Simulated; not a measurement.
AlSiH₃F₂: single-point calculation

AlSiH₃F₂, computed with RKS PBE-D4/def2-TZVPP.

The geometry comes from this level: PBE0-D4/def2-TZVP.

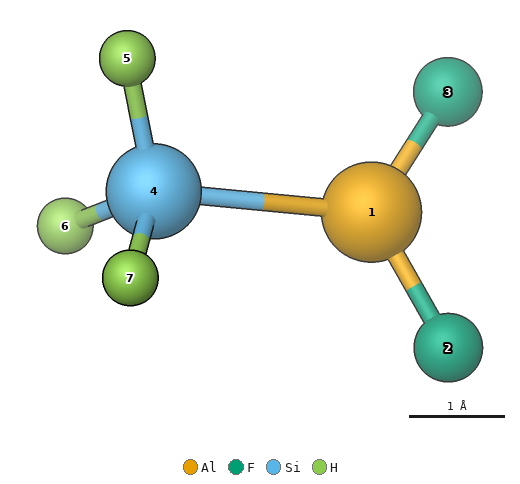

**Figure 1.** The structure as given in the input (ball-and-stick view, seen at a tilt; atoms are numbered from 1 in the order of the input). Sticks mark near contacts.

## Input file
```yaml
crystal:
  periodic: [false, false, false]
  atoms:
    - {symbol: Al, position_ang: [-0.884966, -0.507460, -0.828749]}
    - {symbol: F, position_ang: [-0.210575, -1.286988, -2.108876]}
    - {symbol: F, position_ang: [-2.138512, 0.506364, -1.147950]}
    - {symbol: Si, position_ang: [-0.081271, -0.861940, 1.437508]}
    - {symbol: H, position_ang: [-0.334953, 0.339660, 2.274788]}
    - {symbol: H, position_ang: [-0.797718, -2.020121, 2.038233]}
    - {symbol: H, position_ang: [1.375601, -1.157070, 1.431809]}
basis:
  gaussian: {orbitals: def2-TZVPP}
hamiltonian: {xc: pbe, dispersion: d4}
```

Run on 8 threads of Intel Xeon @ 2.50GHz, 54 GiB of memory available, shared host.

Command:
```bash
dft run in.yaml --threads 8 --pin off --events-out ev --progress --plain --max-ram 19148MiB
```

## The program's output
```
Functional definition: PBE
  name "PBE"
  cite "Perdew, Burke & Ernzerhof, Phys. Rev. Lett. 77, 3865 (1996) doi:10.1103/PhysRevLett.77.3865"
  parent pbe
  parameter kappa = 0.804
  parameter beta = 0.06672455060314922
  exchange = pbe_x(kappa = kappa, mu = beta*pi^2/3)
  correlation = pbe_c(beta = beta)
1046 factors; their error is unknown
mean field evaluation 1: about -19945.5543 eV, gradient 5.9e1 eV
mean field evaluation 2: about -19918.9461 eV, gradient 1.5e2 eV
mean field evaluation 4: about -19950.9997 eV, gradient 5.1e0 eV
mean field evaluation 8: about -19951.0764 eV, gradient 3.7e-2 eV
mean field evaluation 16: about -19951.0551 eV, gradient 6.2e-5 eV
mean field -19951.05505232 eV, -733.1877498619 hartree, gradient 6.2e-5 eV, S^2 0.000000; 0 other end points of the search recorded, 0 dependent functions left out
reference -19951.05509866 eV, -733.1877515648 hartree; 24, 24 occupied and 164, 164 virtual orbitals, 1046 factors
Total energy: -19951.17207045 eV, -733.1920501989 hartree
```

## Results in brief

- outcome: converged
- total energy: −19951.1721 eV
- mean-field energy: −19951.0551 eV
- dispersion energy: −0.1170 eV
- SCF solution under orbital rotations: stable
- wall time: 0.8 s (CPU time 4.4 s)
- peak memory: 0.54 GiB
